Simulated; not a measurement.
**Sharvin conductance of Cu (Fm-3m)**

Aim: how many channels does Cu (Fm-3m) offer at the Fermi level, and how does that depend on direction?

Program: an electronic-structure code. Level of theory: plane-wave DFT, PBE, PAW files; ballistic transport by layer matching (Landauer), zero bias. Results are calculated unless marked as measured.

## (1) The structure

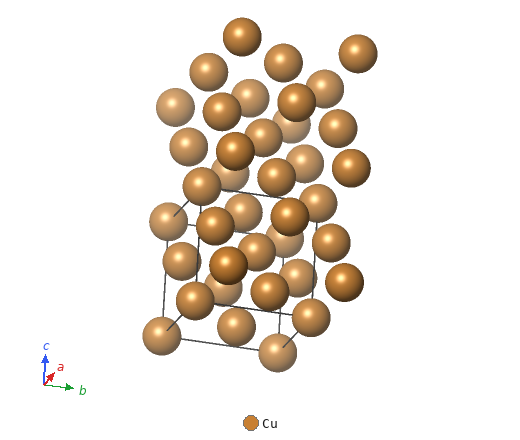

The starting structure, seen from a free direction (copper orange). 2×1×2 cells are drawn. This picture shows the conventional cell, with its axes. Some periodic images of atoms are drawn too.

## (2) The bulk crystal

A single point of the primitive cell comes first: the pressure and the density of states show where the cell and the Fermi level stand, and the states by energy give velocity sums over the whole Fermi surface.

Input file input.yaml:

```yaml
crystal:
  lattice:
    - [0.0, 1.80748, 1.80748]
    - [1.80748, 0.0, 1.80748]
    - [1.80748, 1.80748, 0.0]
  atoms:
    - { symbol: Cu, position: [0.0, 0.0, 0.0] }
hamiltonian:
  xc: pbe
scf:
  occupations: { method: fermi_dirac, width: 0.1 }
kpoints:
  mp_grid: { grid: [19, 19, 19] }
output:
  states_by_energy: { minimum_broadening: 0.025 }
  dos: { projected: false, e_range: [-8, 6], de: 0.05 }
  forces: true
  stress: true
```

On the command line:

```bash
$ dft run input.yaml --threads 8 --pin off --max-ram 15360MiB --backend cpu --events-out ev --progress --plain --runs-dir out
```

Numbers of over 12 decimals in the logs are rounded to 6 here.

What it wrote:

```text
Engine: dft, x86_64-unknown-linux-gnu
Pseudopotentials: kind: paw
Pseudopotential: Cu, paw, valence charge 19, recommended cutoff 420 eV (normal), Cu.paw
Functional definition: PBE
  parameter kappa = 0.804
  parameter beta = 0.066725
  exchange = pbe_x(kappa = kappa, mu = beta*pi^2/3)
  correlation = pbe_c(beta = beta)
Crystal: 1 atoms, lattice volume = 11.810 Å³
Basis set: ecut = 420 eV, 259 PW (Γ), exchange–correlation on 36×36×36 points (8 copies of the dense FFT grid, shifted against one another)
Bands: 14, of which v1, the nominal top of the filled ones, is band 10 counted from 1 (9 counted from 0)
Symmetry: 48 space group operations
Space group: Fm-3m (ITA 225), of the structure as read, at distance tolerance 2.3e-5 Å
k-points: 220 of 6859
Non-local potential: Cu, projectors of the file, l = 0: 3, l = 1: 2, l = 2: 3, l = 3: 1
PAW form: soft (Blöchl's): semilocal exchange-correlation on the pseudo side does not see the compensation charge
PAW one-centre angular grid: Cu, 590 points (default); XC on 64 Gauss nodes
Initial density: superposition of atomic densities (neutral atoms: chi_scale 0, normalization atom), corrected by the library's trained network
Initial wavefunctions: pseudopotential atomic-orbital guess
Functional: x = pbe(κ = 0.804, μ = 0.219515), c = pbe(β = 0.066725)
SCF iter   1: F=—  HF=-6625.177527 eV  |F-HF|=—  |Δ(HF+E_count)|=         —  Δρ=7.06e-4  dr2=1.09e-5  ethr=1.77e-3  ⟨swp⟩=5.3  Hψ=15351  notcnv=0
preconditioner: auto → none  [metal: Δε(μ)=0.019 eV  Ē_g=17.015 eV  σ=0.100 eV  W_gap=0.05  n_scr=0 (ndim 8)  ℏωp=35.8 eV  f_vac=0.000  D(μ)=0.34/eV (n_scr^D=0)]
SCF iter   2: F=—  HF=-6625.177652 eV  |F-HF|=—  |Δ(HF+E_count)|=   1.25e-4  Δρ=3.71e-4  dr2=3.59e-6  ethr=5.72e-8  ⟨swp⟩=3.1  Hψ=8067  notcnv=0
SCF iter   3: F=—  HF=-6625.177664 eV  |F-HF|=—  |Δ(HF+E_count)|=   1.17e-5  Δρ=1.57e-4  dr2=5.66e-7  ethr=1.89e-8  ⟨swp⟩=2.1  Hψ=4125  notcnv=0
iter 4 did not close the SCF: its close was put off for the readings that it lacked (scf_convergence_deferred on its scf_iter line)
SCF iter   4: F=-6625.177666 eV  HF=-6625.177666 eV  |F-HF|=2.27e-9  |Δ(HF+E_count)|=   2.48e-6  Δρ=9.13e-6  dr2=3.90e-9  ethr=2.98e-9  ⟨swp⟩=2.0  Hψ=4165  notcnv=0
iter 5 did not close the SCF: its close was put off for the readings that it lacked (scf_convergence_deferred on its scf_iter line)
SCF iter   5: F=-6625.177666 eV  HF=-6625.177666 eV  |F-HF|=6.33e-10  |Δ(HF+E_count)|=   2.60e-9  Δρ=1.63e-6  dr2=5.17e-11  ethr=2.05e-11  ⟨swp⟩=2.3  Hψ=3928  notcnv=0
SCF iter   6: F=-6625.177666 eV  HF=-6625.177666 eV  |F-HF|=3.64e-12  |Δ(HF+E_count)|=  9.09e-12  Δρ=8.28e-8  dr2=4.49e-13  ethr=1.00e-12  ⟨swp⟩=1.3  Hψ=9494  notcnv=0
SCF 1 converged in 6 iterations: F = -6625.177666 eV  dr2 = 4.49e-13
  greatest PAW one-centre occupation: 1.000 electrons in one spin orbital (limit 2), on the Cu atom at site 0 (counted from 0), in its partial waves of l = 0
NSCF: frozen V_eff on 8 k-points
SCF converged after 6 iterations
Free energy (F): -6625.177666 eV
Harris-Foulkes:  -6625.177666 eV  (|F-HF|=3.64e-12)
Internal energy: -6625.166701 eV  (E = F + TS)
E sigma→0 (E₀):  -6625.172183 eV
Entropy (-TS):   -0.010965 eV (-10.965 meV/atom)
Fermi energy:    16.811198 eV
--- Per-component energies (eV) ---
  E_band       = -359.421587
  E_kinetic    = 299.937676
  E_local      = -4050.084317  (includes V_loc(G=0)·N_el)
  E_nonlocal   = 389.680545
  E_hartree    = 1784.120943
  E_xc         = -89.597794
  E_vxc        = -115.627488  (∫ρ·V_xc dr)
  E_paw        = -1662.733876  (= ΣΔE_a)
  E_vpaw       = -451.570232  (= ΣTr[D̂ρ^β])
  E_aug_tail   = 0.000295  (compensation charges beyond the density's cutoff)
  E_ewald      = -3296.490172
  E_smearing   = -0.010965  (= −TS)
  E_closure    = 0.000000  (closes the sum)
  Σ components = -6625.177666   (vs F -6625.177666, Δ=0.00e0)
--- Forces (eV/Å), atoms counted from 1 ---
  atom   1  Cu    -0.00000000     0.00000000    -0.00000000
  max |Σ_I F_I| component: 7.81e-32 eV/Å
--- Stress (GPa, compression-positive) ---
        1.752328       0.000000       0.000000
       -0.000000       1.752328       0.000000
        0.000000      -0.000000       1.752328
  P = ⅓ Tr σ = 1.7523 GPa (17.523 kbar)
--- Band table (eV; the first three rows and the last of 220) ---
  k-point 0: bands = [... 6 lower, 13.7614, 13.7614, 14.5944, 14.5944, 39.3756, 41.8746, 41.8746, 41.8746]
  k-point 1: bands = [... 6 lower, 13.7810, 13.7810, 14.5866, 14.5866, 38.7887, 40.6165, 41.5427, 41.5427]
  k-point 2: bands = [... 6 lower, 13.8325, 13.8325, 14.5699, 14.5699, 36.5333, 40.0518, 40.9150, 40.9150]
  k-point 219: bands = [... 6 lower, 13.3422, 14.5562, 15.3004, 22.6266, 22.8283, 25.1172, 26.0575, 43.6633]
```

The job ended after 18 s (8 threads of AMD EPYC 9R45, shared host; peak memory 1.2 GiB; 2.2 min of CPU time).

The column dr2 measures how far the density is from self-consistency, as an energy; F and HF (Harris–Foulkes) agree once it is small.

This step gave:

| Quantity | Value |
| --- | --- |
| free energy | -6625.1777 eV |
| energy at zero smearing | -6625.1722 eV |
| Fermi energy | 16.81 eV |
| pressure | 1.752 GPa |

The density of states has structure finer than the step of the table below, so its rows give means over 1 eV, whole bins alone (the curve runs from -8 to 6 eV). Peaks (eV: height): -4.2: 2.51, -2.9: 4.94, -2.3: 3.84, -1.6: 6.43.

Cut short of the highest computed levels, where the bands run out. Table of density of states by energy, zero at the Fermi level; means over each step:

| energy (eV) | density of states (states/eV a cell) |
| --- | --- |
| -7 | 0.148 |
| -6 | 0.241 |
| -5 | 0.837 |
| -4 | 2.06 |
| -3 | 3.35 |
| -2 | 3.66 |
| -1 | 0.404 |
| 0 | 0.308 |
| 1 | 0.273 |
| 2 | 0.242 |
| 3 | 0.184 |
| 4 | 0.230 |
| 5 | 0.276 |

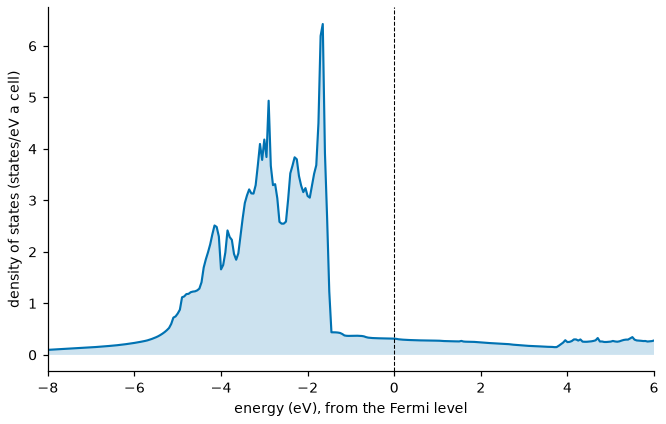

Density of states, plotted against energy.

The pressure of 1.8 GPa shows that this functional would expand the cell, by an amount that the stiffness sets; the lattice is kept as given.

## (3) Current along the normal of (100)

System of this step: Cu. It takes space group Fm-3m (No. 225, cubic). Conventional cell: a = 3.615 Å, b = 3.615 Å, c = 3.615 Å, α = 90.00°, β = 90.00°, γ = 90.00°. Nearest to Cu lie 12 Cu at 2.56 Å. built on the (1 0 0) plane.

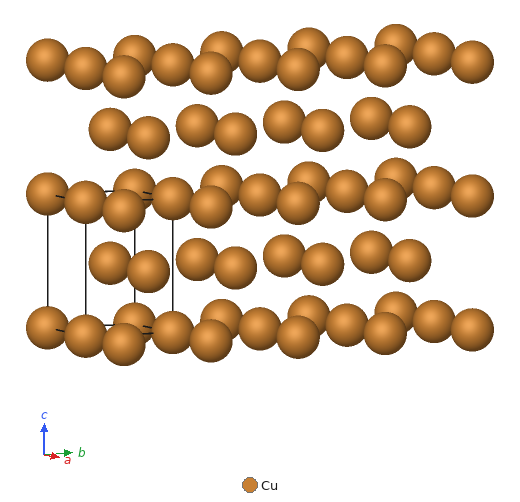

The cell of this step (copper orange). 2×4×2 cells are drawn. Some periodic images of atoms are drawn too.

Input file input.yaml:

```yaml
crystal:
  lattice:
    - [2.5561627297, 0.0, 0.0]
    - [0.0, 2.5561627297, 0.0]
    - [0.0, 0.0, 3.61496]
  atoms:
    - { symbol: Cu, position: [0.0, 0.0, 0.0] }
    - { symbol: Cu, position: [0.5, 0.5, 0.5] }
hamiltonian:
  xc: pbe
scf:
  occupations: { method: fermi_dirac, width: 0.1 }
kpoints:
  mp_grid: { grid: [15, 15, 11] }
output:
  transmission:
    leads: [[0, 0]]
    kmesh: [32, 32]
    e_range: [-0.27, 0.27]
    de: 0.036
```

What it wrote:

```text
[...]
Crystal: 2 atoms, lattice volume = 23.620 Å³
Basis set: ecut = 420 eV, 481 PW (Γ)
Bands: 23, of which v1, the nominal top of the filled ones, is band 19 counted from 1 (18 counted from 0)
Symmetry: 32 space group operations
[...]
k-points: 216 of 2475
[...]
SCF iter   1: F=—  HF=-13250.356391 eV  |F-HF|=—  |Δ(HF+E_count)|=         —  Δρ=7.11e-4  dr2=2.35e-5  ethr=1.77e-3  ⟨swp⟩=5.0  Hψ=18083  notcnv=0
[...]
SCF iter   6: F=-13250.356766 eV  HF=-13250.356766 eV  |F-HF|=3.64e-12  |Δ(HF+E_count)|=   1.28e-9  Δρ=2.06e-7  dr2=3.90e-12  ethr=1.03e-12  ⟨swp⟩=1.2  Hψ=15337  notcnv=0
SCF 1 converged in 6 iterations: F = -13250.356766 eV  dr2 = 3.90e-12
[...]
transmission: 80 of 765 steps passed
transmission: 155 of 765 steps passed
[...]
transmission: 765 of 765 steps passed
SCF converged after 6 iterations
Free energy (F): -13250.356766 eV
[...]
Internal energy: -13250.336685 eV  (E = F + TS)
E sigma→0 (E₀):  -13250.346726 eV
Entropy (-TS):   -0.020081 eV (-10.040 meV/atom)
Fermi energy:    16.827167 eV
[...]
--- Band table (eV; the first three rows and the last of 216) ---
  k-point 0: bands = [... 15 lower, 14.5959, 15.1529, 15.3166, 15.3166, 18.2156, 23.8721, 29.7889, 29.7889]
  k-point 1: bands = [... 15 lower, 14.6066, 15.1413, 15.2747, 15.2747, 17.6181, 24.6681, 29.9365, 29.9365]
  k-point 2: bands = [... 15 lower, 14.6389, 15.1077, 15.1559, 15.1559, 16.4143, 26.4864, 30.3712, 30.3712]
  k-point 215: bands = [... 15 lower, 14.5724, 15.2920, 15.2924, 21.7052, 22.3950, 22.8506, 23.6673, 25.0370]
--- Transmission ---
  basis      : 61 plane waves across, 5 finite elements along
  points     : 153, standing for a mesh of 32 x 32
  filling    : by the input's occupations and mesh, since the crystals that have channels conduct as metals do. If one of these is a semiconductor, that mesh has misplaced its level
  energies   : 16 from -0.270000 to 0.270000 eV about the Fermi level, 0.036000 eV apart; the leads are filled to 0.000000 eV, and channels, transmission and decay are at 0.018000 eV
  crystal 0  : Cu2, at the sites [0, 0], period 3.6150 Å: whole cells are its period
    offset         : up to 0.0000 Å between an atom of the period and one for which it stands
    filled         : 33.7 meV over the level at which it is neutral
    channels       : 9.228516e-1 a spin
    conductance    : 1.0950e15 S/m² at 300 K; may be off by some 0.0 % by where its bands' edges are placed, 2.6 % from the k-mesh, 0.7 % from the distance to neutral
    slowest decay  : 0.0253 /Å at (0.4688, 0.3438)
```

Wall time 5.9 s (8 threads); peak memory 0.46 GiB.

This step gave:

| Property | Result |
| --- | --- |
| free energy | -13250.3568 eV |
| energy at zero smearing | -13250.3467 eV |
| Fermi energy | 16.83 eV |
| cell area | 6.534 Å² |
| ballistic conductance of the lead | 1.10e15 S/m² |
| estimated errors of the lead's conductance | 0, 2.6, 0.7 % (band edges, k-mesh, distance from neutral) |
| lead conductance per cell | 0.9234 G₀ |

Per spin. The open channels, zone mean, lead by energy, zero at the Fermi level:

| energy (eV) | open channels, zone mean, lead |
| --- | --- |
| -0.270 | 0.892 |
| -0.234 | 0.884 |
| -0.198 | 0.892 |
| -0.162 | 0.892 |
| -0.126 | 0.907 |
| -0.090 | 0.907 |
| -0.054 | 0.915 |
| -0.018 | 0.923 |
| 0.018 | 0.923 |
| 0.054 | 0.938 |
| 0.090 | 0.938 |
| 0.126 | 0.935 |
| 0.162 | 0.919 |
| 0.198 | 0.919 |
| 0.234 | 0.927 |
| 0.270 | 0.935 |

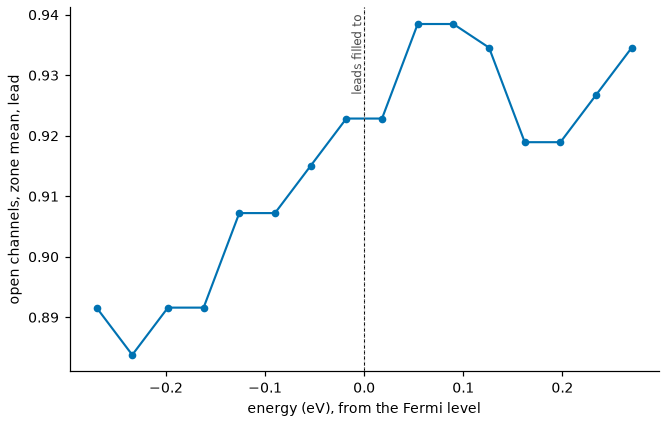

Open channels, zone mean, lead, plotted against energy.

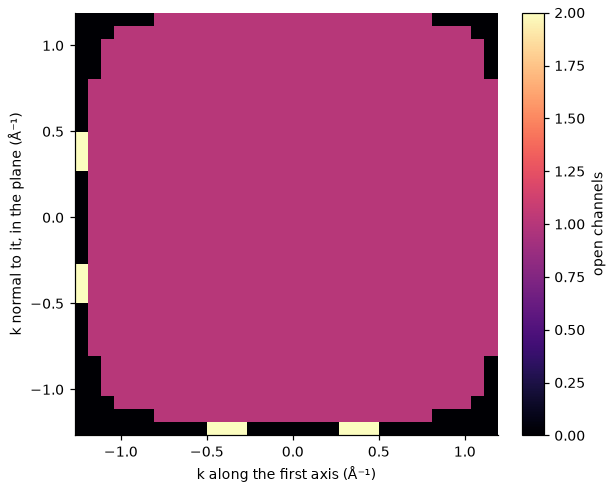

Open channels over k1 and k2. At -0.0180 eV from the Fermi level (the log's summary may quote the solved energy on the other side of it).

K parallel (0, 0); listed up to 1.5 Å⁻¹. The Im kz of the slowest decaying states by energy, zero at the Fermi level:

| energy (eV) | decay 1 (Å⁻¹) | decay 2 (Å⁻¹) | decay 3 (Å⁻¹) | decay 4 (Å⁻¹) |
| --- | --- | --- | --- | --- |
| -0.270 | 0.714 | 1.16 | 1.20 | 1.34 |
| -0.234 | 0.721 | 1.17 | 1.20 | 1.35 |
| -0.198 | 0.728 | 1.18 | 1.21 | 1.36 |
| -0.162 | 0.734 | 1.19 | 1.21 | 1.37 |
| -0.126 | 0.741 | 1.20 | 1.22 | 1.38 |
| -0.090 | 0.747 | 1.21 | 1.22 | 1.39 |
| -0.054 | 0.753 | 1.22 | 1.23 | 1.40 |
| -0.018 | 0.759 | 1.23 | 1.23 | 1.41 |
| 0.018 | 0.765 | 1.23 | 1.24 | 1.42 |
| 0.054 | 0.770 | 1.24 | 1.26 | 1.43 |
| 0.090 | 0.776 | 1.24 | 1.27 | 1.44 |
| 0.126 | 0.781 | 1.25 | 1.28 | 1.45 |
| 0.162 | 0.786 | 1.25 | 1.29 | 1.46 |
| 0.198 | 0.792 | 1.26 | 1.30 | 1.46 |
| 0.234 | 0.797 | 1.26 | 1.32 | 1.47 |
| 0.270 | 0.801 | 1.27 | 1.33 | 1.48 |

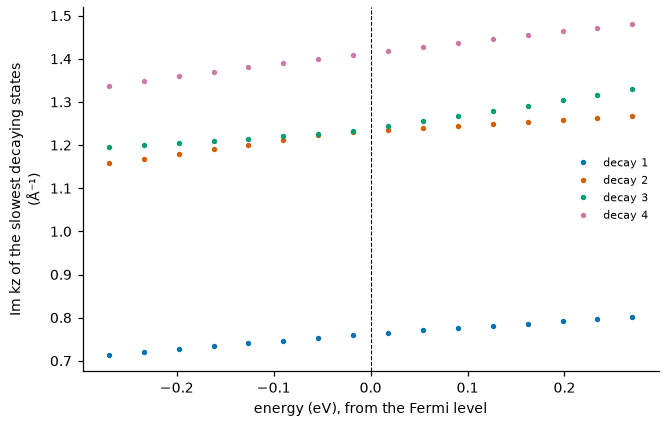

Im kz of the slowest decaying states, plotted against energy.

The program's largest error estimate for it is 2.6 %, from the k-mesh.

By hand: G/A = G0 N/A = 7.748×10⁻⁵ S × 0.9234 / 6.534×10⁻²⁰ m² = 1.09×10¹⁵ S/m², with N the thermal mean of the channels per spin.

(Continued in part 2 of 3.)

[Logs are printed without paths, hosts, clocks, repeated set-up lines and the standing remarks that a program may print on its own settings, such as how far it seeks lower states.]

[Hosts, paths, dates, database ids (printed as entryN), source tags and the programs' standing remarks are cut or masked in the printed files.]
